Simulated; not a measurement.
**BN2 (sextet): correlated methods under varied settings**

Aim: run BN2 (sextet) at one geometry under a spread of methods and options, and see what each costs and gives.

The runs use an electronic-structure code, Gaussian basis; the settings change from run to run.

36 further runs of the same task are left out: 12 for a known fault of the program, 12 that didn't finish, 12 set aside as unsound or not needed.

**1. What is computed**

The geometry is a PBE0/def2-TZVP stationary point (not a proven minimum) of the parent state, kept for this charge and spin.

3 atoms, charge 0, spin multiplicity 6.

Atoms are counted from 1 here; the program's logs count them from 0.

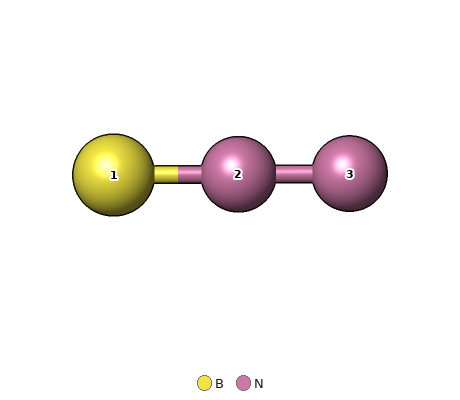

The structure; boron yellow, nitrogen pink; atoms are numbered from 1 in the order of the file.

**2. MP2 on UHF/STO-3G**

in.yaml

```yaml
crystal:
  periodic: [false, false, false]
  atoms:
    - {symbol: B, position_ang: [0.000000, 0.000000, 1.266000]}
    - {symbol: N, position_ang: [0.000000, 0.000000, -0.048200]}
    - {symbol: N, position_ang: [0.000000, 0.000000, -1.217800]}
basis:
  gaussian: {orbitals: STO-3G}
magnetization: {spin_polarized: true, initial_magnetization: 5}
correlation: {method: mp2, electrons: outside_noble_gas}
output: {forces: true}
```

Command:

```sh
$ dft run in.yaml --threads 1 --pin off --events-out ev --progress --plain --max-ram 2393MiB
```

Standard output:

```text
Functional definition: HF
  name "HF"
  cite "Fock, Z. Phys. 61, 126 (1930) doi:10.1007/BF01340294"
  parent pbe
  exchange = exact_x
  correlation = 0
199 factors; integrals over basis functions are off by at most 6.2e-5 eV
mean field evaluation 1: about -3573.5055 eV, gradient 1.4e1 eV
mean field evaluation 2: about -3573.6336 eV, gradient 1.4e1 eV
mean field evaluation 4: about -3575.8668 eV, gradient 2.3e0 eV
mean field evaluation 8: about -3575.9611 eV, gradient 1.1e-4 eV
mean field evaluation 16: about -3576.4628 eV, gradient 8.6e-1 eV
mean field evaluation 32: about -3575.9597 eV, gradient 8.2e-7 eV
mean field evaluation 64: about -3576.5797 eV, gradient 1.7e-6 eV
mean field evaluation 96: about -3575.4592 eV, gradient 1.1e0 eV
mean field evaluation 128: about -3576.5797 eV, gradient 2.3e-2 eV
mean field evaluation 160: about -3576.4271 eV, gradient 5.2e-1 eV
mean field -3576.57974084 eV, -131.4368811831 hartree, gradient 2.2e-6 eV, S^2 8.778361; 15 other end points of the search recorded, 0 dependent functions left out
3 core orbitals not correlated: weight in the atoms' cores, before any rotation towards them, 1.000 or more for the frozen orbitals, at most 0.000 for the correlated occupied ones
reference -3576.57974084 eV, -131.4368811831 hartree; 9, 4 occupied and 3, 8 virtual orbitals, 199 factors
second order -1.34756766 eV of doubles, -0.00000000 eV of singles
the calculation of the forces begins
Total energy: -3577.92730850 eV, -131.4864033810 hartree
Atom 0 at     0.000000     0.000000     1.266000 Å, force    -0.000000    -0.000000     9.112999 eV/Å
Atom 1 at     0.000000     0.000000    -0.048200 Å, force     0.000000     0.000000    19.357349 eV/Å
Atom 2 at     0.000000     0.000000    -1.217800 Å, force    -0.000000    -0.000000   -28.470348 eV/Å
Dipole moment:    -0.000000     0.000000     0.149079 e Å
```

Run time: 1.2 s. Hardware: 1 thread of AMD EPYC, shared host.

From the report: ⟨S²⟩ of the determinant 8.778 (pure sextet: 8.75).

**3. BCCD on ROHF/cc-pVDZ**

in.yaml

```yaml
crystal:
  periodic: [false, false, false]
  atoms:
    - {symbol: B, position_ang: [0.000000, 0.000000, 1.266000]}
    - {symbol: N, position_ang: [0.000000, 0.000000, -0.048200]}
    - {symbol: N, position_ang: [0.000000, 0.000000, -1.217800]}
basis:
  gaussian: {orbitals: cc-pVDZ}
magnetization: {spin_polarized: false, initial_magnetization: 5}
correlation: {method: bccd, electrons: outside_noble_gas}
output: {forces: true}
```

Launched as before.

Standard output:

```text
Functional definition: HF
  name "HF"
  cite "Fock, Z. Phys. 61, 126 (1930) doi:10.1007/BF01340294"
  parent pbe
  exchange = exact_x
  correlation = 0
409 factors; integrals over basis functions are off by at most 1.0e-3 eV
mean field evaluation 1: about -3621.0314 eV, gradient 1.9e1 eV
mean field evaluation 2: about -3621.2387 eV, gradient 2.0e1 eV
mean field evaluation 4: about -3623.4725 eV, gradient 5.6e0 eV
mean field evaluation 8: about -3623.6234 eV, gradient 7.8e-1 eV
mean field evaluation 16: about -3623.6297 eV, gradient 1.6e-6 eV
mean field evaluation 32: about -3624.7958 eV, gradient 1.8e0 eV
mean field evaluation 64: about -3624.3402 eV, gradient 2.0e-1 eV
mean field evaluation 96: about -3624.7552 eV, gradient 1.5e0 eV
mean field evaluation 128: about -3624.3709 eV, gradient 2.9e0 eV
mean field evaluation 160: about -3624.3406 eV, gradient 1.9e-6 eV
mean field evaluation 192: about -3624.8264 eV, gradient 2.4e-6 eV
mean field evaluation 224: about -3623.6294 eV, gradient 8.0e-2 eV
mean field evaluation 256: about -3624.3406 eV, gradient 8.3e-3 eV
mean field evaluation 288: about -3615.2488 eV, gradient 1.1e-2 eV
mean field evaluation 320: about -3624.8264 eV, gradient 4.2e-2 eV
mean field evaluation 352: about -3624.3406 eV, gradient 4.0e-4 eV
mean field evaluation 384: about -3623.6253 eV, gradient 6.8e-1 eV
mean field evaluation 416: about -3624.8120 eV, gradient 1.0e0 eV
mean field evaluation 448: about -3624.3399 eV, gradient 2.4e-1 eV
mean field evaluation 480: about -3615.2371 eV, gradient 1.0e0 eV
mean field -3624.82643581 eV, -133.2099145206 hartree, gradient 2.4e-6 eV, S^2 8.750000; 13 other end points of the search recorded, 0 dependent functions left out
mean field evaluation 512: about -3621.8382 eV, gradient 2.3e1 eV
mean field evaluation 544: about -3624.6217 eV, gradient 1.7e0 eV
mean field evaluation 576: about -3624.6723 eV, gradient 1.6e-1 eV
mean field evaluation 608: about -3624.6726 eV, gradient 4.5e-4 eV
determinant -3624.82643581 eV, -133.2099145206 hartree, with singles and doubles -3632.90609089 eV, -133.5068363681 hartree
determinant -3624.34057879 eV, -133.1920596044 hartree, with singles and doubles -3632.23829931 eV, -133.4822954801 hartree
determinant -3623.62969543 eV, -133.1659351228 hartree, with singles and doubles -3632.24012093 eV, -133.4823624234 hartree
3 core orbitals not correlated: weight in the atoms' cores, before any rotation towards them, 1.000 or more for the frozen orbitals, at most 0.000 for the correlated occupied ones
reference -3624.82643581 eV, -133.2099145206 hartree; 9, 4 occupied and 30, 35 virtual orbitals, 409 factors
second order -6.95868421 eV of doubles, -0.26720643 eV of singles
cycle   1  -8.08206225 eV  change   -2.4e-3 eV  update   1.4e-2
cycle   2  -8.08443364 eV  change   -2.4e-3 eV  update   5.4e-3
cycle   3  -8.08461540 eV  change   -1.8e-4 eV  update   4.0e-3
cycle   4  -8.08590304 eV  change   -1.3e-3 eV  update   2.7e-3
cycle   5  -8.08989541 eV  change   -4.0e-3 eV  update   1.6e-3
cycle   6  -8.09178623 eV  change   -1.9e-3 eV  update   8.6e-4
cycle   7  -8.09282499 eV  change   -1.0e-3 eV  update   4.7e-4
cycle   8  -8.09317486 eV  change   -3.5e-4 eV  update   2.2e-4
cycle   9  -8.09320865 eV  change   -3.4e-5 eV  update   1.0e-4
cycle  10  -8.09318162 eV  change    2.7e-5 eV  update   4.2e-5
cycle  11  -8.09318712 eV  change   -5.5e-6 eV  update   1.7e-5
cycle  12  -8.09317969 eV  change    7.4e-6 eV  update   6.8e-6
cycle  13  -8.09318024 eV  change   -5.5e-7 eV  update   3.1e-6
cycle  14  -8.09317997 eV  change    2.7e-7 eV  update   1.4e-6
cycle  15  -8.09317992 eV  change    4.7e-8 eV  update   5.8e-7
cycle  16  -8.09317994 eV  change   -2.2e-8 eV  update   2.5e-7
the calculation of the forces begins
Total energy: -3632.91961576 eV, -133.5073333978 hartree
Atom 0 at     0.000000     0.000000     1.266000 Å, force     0.000000     0.000000     7.951809 eV/Å
Atom 1 at     0.000000     0.000000    -0.048200 Å, force    -0.000000     0.000000     8.698361 eV/Å
Atom 2 at     0.000000     0.000000    -1.217800 Å, force     0.000000     0.000000   -16.650170 eV/Å
Dipole moment:    -0.000000    -0.000000    -0.115036 e Å
```

Run time: 19 s. Hardware: 1 thread of AMD EPYC, shared host.

From the report: correlation -8.0932 eV; largest double amplitude 0.12.

**4. BCCD(T) on UHF/6-31G***

in.yaml

```yaml
crystal:
  periodic: [false, false, false]
  atoms:
    - {symbol: B, position_ang: [0.000000, 0.000000, 1.266000]}
    - {symbol: N, position_ang: [0.000000, 0.000000, -0.048200]}
    - {symbol: N, position_ang: [0.000000, 0.000000, -1.217800]}
basis:
  gaussian: {orbitals: "6-31G*", fitting: {mean_field: def2-universal-jkfit}, point_charges: [{charge: -0.50, position_ang: [4.540, -0.591, 0.606]}]}
magnetization: {spin_polarized: true, initial_magnetization: 5}
correlation: {method: bccd_t, electrons: valence}
```

Same command.

Standard output:

```text
Functional definition: HF
  name "HF"
  cite "Fock, Z. Phys. 61, 126 (1930) doi:10.1007/BF01340294"
  parent pbe
  exchange = exact_x
  correlation = 0
229 factors; integrals over basis functions are off by at most 7.4e-2 eV
mean field evaluation 1: about -3621.5903 eV, gradient 1.6e1 eV
mean field evaluation 2: about -3623.2811 eV, gradient 7.1e0 eV
mean field evaluation 4: about -3623.7098 eV, gradient 1.1e0 eV
mean field evaluation 8: about -3623.7345 eV, gradient 1.2e-1 eV
mean field evaluation 16: about -3624.4126 eV, gradient 3.5e-1 eV
mean field evaluation 32: about -3623.7353 eV, gradient 2.8e-1 eV
mean field evaluation 64: about -3624.9194 eV, gradient 3.2e0 eV
mean field evaluation 96: about -3624.9724 eV, gradient 3.6e-2 eV
mean field evaluation 128: about -3624.9724 eV, gradient 1.4e-2 eV
mean field evaluation 160: about -3623.7907 eV, gradient 1.9e-1 eV
mean field evaluation 192: about -3624.9550 eV, gradient 6.3e-2 eV
mean field evaluation 224: about -3624.9705 eV, gradient 1.4e-1 eV
mean field evaluation 256: about -3624.9555 eV, gradient 2.6e-3 eV
mean field evaluation 288: about -3624.4841 eV, gradient 7.0e-1 eV
mean field evaluation 320: about -3623.7628 eV, gradient 3.9e-1 eV
mean field evaluation 352: about -3624.3285 eV, gradient 1.6e-2 eV
mean field evaluation 384: about -3623.7590 eV, gradient 8.7e-1 eV
mean field evaluation 416: about -3624.9553 eV, gradient 5.6e-4 eV
mean field evaluation 448: about -3623.0020 eV, gradient 1.3e1 eV
mean field evaluation 480: about -3624.3285 eV, gradient 3.2e-2 eV
mean field evaluation 512: about -3622.9377 eV, gradient 1.4e1 eV
mean field evaluation 544: about -3624.9553 eV, gradient 5.4e-3 eV
mean field evaluation 576: about -3623.7280 eV, gradient 5.7e-1 eV
mean field evaluation 608: about -3624.9725 eV, gradient 2.7e-2 eV
mean field evaluation 640: about -3624.8918 eV, gradient 2.6e0 eV
mean field evaluation 672: about -3623.7347 eV, gradient 5.5e-1 eV
mean field evaluation 704: about -3623.7341 eV, gradient 3.3e-4 eV
mean field -3624.97254496 eV, -133.2152839326 hartree, gradient 1.4e-6 eV, S^2 8.794151; 18 other end points of the search recorded, 0 dependent functions left out
determinant -3624.97254496 eV, -133.2152839326 hartree, with singles and doubles -3632.67991336 eV, -133.4985244971 hartree
determinant -3624.95530987 eV, -133.2146505548 hartree, with singles and doubles -3632.66294844 eV, -133.4979010476 hartree
determinant -3624.41442919 eV, -133.1947735564 hartree, with singles and doubles -3632.05191940 eV, -133.4754461448 hartree
determinant -3624.32854834 eV, -133.1916174932 hartree, with singles and doubles -3631.96981672 eV, -133.4724289271 hartree
determinant -3623.79729673 eV, -133.1720943567 hartree, with singles and doubles -3631.94133206 eV, -133.4713821349 hartree
determinant -3623.73407571 eV, -133.1697710273 hartree, with singles and doubles -3631.90080957 eV, -133.4698929608 hartree
determinant -3623.73223882 eV, -133.1697035225 hartree, with singles and doubles -3631.95596506 eV, -133.4719198878 hartree
determinant -3624.97254496 eV, -133.2152839326 hartree, with singles and doubles -3632.69409017 eV, -133.4990454853 hartree
determinant -3624.95530987 eV, -133.2146505548 hartree, with singles and doubles -3632.67772559 eV, -133.4984440980 hartree
3 core orbitals not correlated: weight in the atoms' cores, before any rotation towards them, 1.000 or more for the frozen orbitals, at most 0.000 for the correlated occupied ones
reference -3624.97254496 eV, -133.2152839326 hartree; 9, 4 occupied and 33, 38 virtual orbitals, 229 factors
second order -6.79117469 eV of doubles, -0.00000000 eV of singles
cycle   1  -7.70845149 eV  change    1.3e-2 eV  update   8.5e-3
cycle   2  -7.70959883 eV  change   -1.1e-3 eV  update   2.7e-3
cycle   3  -7.70877964 eV  change    8.2e-4 eV  update   1.8e-3
cycle   4  -7.70855158 eV  change    2.3e-4 eV  update   8.7e-4
cycle   5  -7.70904806 eV  change   -5.0e-4 eV  update   3.3e-4
cycle   6  -7.70899616 eV  change    5.2e-5 eV  update   1.5e-4
cycle   7  -7.70900564 eV  change   -9.5e-6 eV  update   5.6e-5
cycle   8  -7.70901841 eV  change   -1.3e-5 eV  update   2.5e-5
cycle   9  -7.70902507 eV  change   -6.7e-6 eV  update   1.1e-5
cycle  10  -7.70902719 eV  change   -2.1e-6 eV  update   5.2e-6
perturbative correction -0.25458016 eV, -0.0093556483 hartree
Total energy: -3632.93615230 eV, -133.5079411046 hartree
```

It took 29 s on 1 thread of AMD EPYC, shared host.

From the report: ⟨S²⟩ of the determinant 8.794 (pure sextet: 8.75); correlation -7.9636 eV; largest double amplitude 0.12.

**5. CCSD on ROHF/cc-pVDZ**

in.yaml

```yaml
crystal:
  periodic: [false, false, false]
  atoms:
    - {symbol: B, position_ang: [0.000000, 0.000000, 1.266000]}
    - {symbol: N, position_ang: [0.000000, 0.000000, -0.048200]}
    - {symbol: N, position_ang: [0.000000, 0.000000, -1.217800]}
basis:
  gaussian: {orbitals: cc-pVDZ}
magnetization: {spin_polarized: false, initial_magnetization: 5}
correlation: {method: ccsd, electrons: outside_noble_gas}
output: {forces: true}
```

The command is unchanged.

Standard output:

```text
Functional definition: HF
  name "HF"
  cite "Fock, Z. Phys. 61, 126 (1930) doi:10.1007/BF01340294"
  parent pbe
  exchange = exact_x
  correlation = 0
409 factors; integrals over basis functions are off by at most 1.0e-3 eV
mean field evaluation 1: about -3621.0314 eV, gradient 1.9e1 eV
mean field evaluation 2: about -3621.2387 eV, gradient 2.0e1 eV
mean field evaluation 4: about -3623.4725 eV, gradient 5.6e0 eV
mean field evaluation 8: about -3623.6234 eV, gradient 7.8e-1 eV
mean field evaluation 16: about -3623.6297 eV, gradient 1.6e-6 eV
mean field evaluation 32: about -3624.7958 eV, gradient 1.8e0 eV
mean field evaluation 64: about -3624.3402 eV, gradient 2.0e-1 eV
mean field evaluation 96: about -3624.7552 eV, gradient 1.5e0 eV
mean field evaluation 128: about -3624.3709 eV, gradient 2.9e0 eV
mean field evaluation 160: about -3624.3406 eV, gradient 1.9e-6 eV
mean field evaluation 192: about -3624.8264 eV, gradient 2.4e-6 eV
mean field evaluation 224: about -3623.6294 eV, gradient 8.0e-2 eV
mean field evaluation 256: about -3624.3406 eV, gradient 8.3e-3 eV
mean field evaluation 288: about -3615.2488 eV, gradient 1.1e-2 eV
mean field evaluation 320: about -3624.8264 eV, gradient 4.2e-2 eV
mean field evaluation 352: about -3624.3406 eV, gradient 4.0e-4 eV
mean field evaluation 384: about -3623.6253 eV, gradient 6.8e-1 eV
mean field evaluation 416: about -3624.8120 eV, gradient 1.0e0 eV
mean field evaluation 448: about -3624.3399 eV, gradient 2.4e-1 eV
mean field evaluation 480: about -3615.2371 eV, gradient 1.0e0 eV
mean field -3624.82643581 eV, -133.2099145206 hartree, gradient 2.4e-6 eV, S^2 8.750000; 13 other end points of the search recorded, 0 dependent functions left out
mean field evaluation 512: about -3621.8382 eV, gradient 2.3e1 eV
mean field evaluation 544: about -3624.6217 eV, gradient 1.7e0 eV
mean field evaluation 576: about -3624.6723 eV, gradient 1.6e-1 eV
mean field evaluation 608: about -3624.6726 eV, gradient 4.5e-4 eV
determinant -3624.82643581 eV, -133.2099145206 hartree, with singles and doubles -3632.90609089 eV, -133.5068363681 hartree
determinant -3624.34057879 eV, -133.1920596044 hartree, with singles and doubles -3632.23829931 eV, -133.4822954801 hartree
determinant -3623.62969543 eV, -133.1659351228 hartree, with singles and doubles -3632.24012093 eV, -133.4823624234 hartree
3 core orbitals not correlated: weight in the atoms' cores, before any rotation towards them, 1.000 or more for the frozen orbitals, at most 0.000 for the correlated occupied ones
reference -3624.82643581 eV, -133.2099145206 hartree; 9, 4 occupied and 30, 35 virtual orbitals, 409 factors
second order -6.95868421 eV of doubles, -0.26720643 eV of singles
cycle   1  -8.08285719 eV  change   -3.2e-3 eV  update   5.2e-3
cycle   2  -8.08585975 eV  change   -3.0e-3 eV  update   4.4e-3
cycle   3  -8.09174987 eV  change   -5.9e-3 eV  update   3.3e-3
cycle   4  -8.09307371 eV  change   -1.3e-3 eV  update   1.2e-3
cycle   5  -8.09553280 eV  change   -2.5e-3 eV  update   4.3e-4
cycle   6  -8.09643924 eV  change   -9.1e-4 eV  update   1.6e-4
cycle   7  -8.09634822 eV  change    9.1e-5 eV  update   6.1e-5
cycle   8  -8.09631045 eV  change    3.8e-5 eV  update   2.0e-5
cycle   9  -8.09631392 eV  change   -3.5e-6 eV  update   8.0e-6
cycle  10  -8.09631381 eV  change    1.2e-7 eV  update   2.9e-6
cycle  11  -8.09631454 eV  change   -7.4e-7 eV  update   1.1e-6
cycle  12  -8.09631394 eV  change    6.0e-7 eV  update   5.0e-7
cycle  13  -8.09631356 eV  change    3.8e-7 eV  update   2.3e-7
the calculation of the forces begins
Total energy: -3632.92274938 eV, -133.5074485562 hartree
Atom 0 at     0.000000     0.000000     1.266000 Å, force     0.000000    -0.000000     7.945410 eV/Å
Atom 1 at     0.000000     0.000000    -0.048200 Å, force     0.000000     0.000000     8.753138 eV/Å
Atom 2 at     0.000000     0.000000    -1.217800 Å, force     0.000000    -0.000000   -16.698548 eV/Å
Dipole moment:    -0.000000    -0.000000    -0.113719 e Å
```

It took 16 s on 1 thread of AMD EPYC, shared host.

From the report: correlation -8.0963 eV; T1 0.033; largest double amplitude 0.12.

**6. CASSCF(5,9)/cc-pVDZ**

in.yaml: that of step 5 with these lines changed.

```diff
@@ -9,3 +9,3 @@
 magnetization: {spin_polarized: false, initial_magnetization: 5}
-correlation: {method: ccsd, electrons: outside_noble_gas}
-output: {forces: true}
+correlation: {active_space: {window: {electrons: 5, orbitals: 9}}}
+accuracy: high
```

Launched as before.

Standard output:

```text
Functional definition: HF
  name "HF"
  cite "Fock, Z. Phys. 61, 126 (1930) doi:10.1007/BF01340294"
  parent pbe
  exchange = exact_x
  correlation = 0
840 factors; integrals over basis functions are off by at most 3.2e-9 eV
mean field evaluation 1: about -3621.0599 eV, gradient 1.9e1 eV
mean field evaluation 2: about -3621.2364 eV, gradient 2.0e1 eV
mean field evaluation 4: about -3623.4733 eV, gradient 5.6e0 eV
mean field evaluation 8: about -3623.6235 eV, gradient 7.8e-1 eV
mean field evaluation 16: about -3623.6298 eV, gradient 2.0e-8 eV
mean field evaluation 32: about -3624.8265 eV, gradient 1.8e-8 eV
mean field evaluation 64: about -3624.3403 eV, gradient 2.0e-1 eV
mean field evaluation 96: about -3623.6298 eV, gradient 1.9e-6 eV
mean field evaluation 128: about -3624.3406 eV, gradient 8.8e-9 eV
mean field evaluation 160: about -3624.7942 eV, gradient 1.8e0 eV
mean field evaluation 192: about -3624.2752 eV, gradient 2.1e0 eV
mean field -3624.82648921 eV, -133.2099164828 hartree, gradient 3.0e-8 eV, S^2 8.750000; 13 other end points of the search recorded, 0 dependent functions left out
reference -3624.82648921 eV, -133.2099164828 hartree; 12, 7 occupied and 30, 35 virtual orbitals, 840 factors
state -3625.03883641 eV, -133.2177200986 hartree
Total energy: -3625.03883641 eV, -133.2177200986 hartree
```

Run time: 46 s. Hardware: 1 thread of AMD EPYC, shared host.

From the report: 126 determinants; active occupations 1.00, 1.00, 1.00, 1.00, 1.00, 0.00, 0.00, 0.00, 0.00.

**7. CISD/cc-pVDZ**

in.yaml: that of step 6 with these lines changed.

```diff
@@ -9,3 +9,3 @@
 magnetization: {spin_polarized: false, initial_magnetization: 5}
-correlation: {active_space: {window: {electrons: 5, orbitals: 9}}}
-accuracy: high
+correlation: {active_space: {ras: {orbitals: [4, 5, 30], electrons: 13, max_holes: 2, max_particles: 2}, fixed_orbitals: true}}
+output: {forces: true}
```

Same command.

Standard output:

```text
Functional definition: HF
  name "HF"
  cite "Fock, Z. Phys. 61, 126 (1930) doi:10.1007/BF01340294"
  parent pbe
  exchange = exact_x
  correlation = 0
409 factors; integrals over basis functions are off by at most 1.0e-3 eV
mean field evaluation 1: about -3621.0314 eV, gradient 1.9e1 eV
mean field evaluation 2: about -3621.2387 eV, gradient 2.0e1 eV
mean field evaluation 4: about -3623.4725 eV, gradient 5.6e0 eV
mean field evaluation 8: about -3623.6234 eV, gradient 7.8e-1 eV
mean field evaluation 16: about -3623.6297 eV, gradient 1.6e-6 eV
mean field evaluation 32: about -3621.2031 eV, gradient 3.0e1 eV
mean field evaluation 64: about -3622.9271 eV, gradient 1.3e1 eV
mean field evaluation 96: about -3624.8264 eV, gradient 4.3e-6 eV
mean field evaluation 128: about -3624.8251 eV, gradient 4.3e-1 eV
mean field evaluation 160: about -3623.6282 eV, gradient 4.3e-1 eV
mean field -3624.82643581 eV, -133.2099145206 hartree, gradient 2.4e-6 eV, S^2 8.750000; 13 other end points of the search recorded, 0 dependent functions left out
reference -3624.82643581 eV, -133.2099145206 hartree; 12, 7 occupied and 30, 35 virtual orbitals, 409 factors
state -3632.38580640 eV, -133.4877162656 hartree
the calculation of the forces begins
Total energy: -3632.38580640 eV, -133.4877162656 hartree
Atom 0 at     0.000000     0.000000     1.266000 Å, force    -0.000000    -0.000000     7.641011 eV/Å
Atom 1 at     0.000000     0.000000    -0.048200 Å, force     0.000000    -0.000000     8.710603 eV/Å
Atom 2 at     0.000000     0.000000    -1.217800 Å, force    -0.000000     0.000000   -16.351614 eV/Å
Dipole moment:    -0.000000     0.000000    -0.072510 e Å
```

Wall time 74 s (1 thread of AMD EPYC, shared host).

From the report: 183,074 determinants.

**8. All runs side by side**

```
                                        level         correlated  functions  energy (eV)   time
                            MP2 on UHF/STO-3G  outside noble gas         15   -3577.9273  1.2 s
                         BCCD on ROHF/cc-pVDZ  outside noble gas         42   -3632.9196   19 s
BCCD(T) on UHF/6-31G* (beside a point charge)            valence         45   -3632.9362   29 s
                         CCSD on ROHF/cc-pVDZ  outside noble gas         42   -3632.9227   16 s
                          CASSCF(5,9)/cc-pVDZ                            42   -3625.0388   46 s
                                 CISD/cc-pVDZ            valence         42   -3632.3858   74 s
```

**9. Summary of results**

| quantity | value |
| --- | --- |
| runs | 6 |
| quickest | MP2 on UHF/STO-3G, 1.2 s |
| slowest | CISD/cc-pVDZ, 74 s |

Total energies in different bases, with other cores or another treatment of relativity can't be set against each other. CISD/cc-pVDZ took 64 times as long as MP2 on UHF/STO-3G; the jobs differ in more than the method.
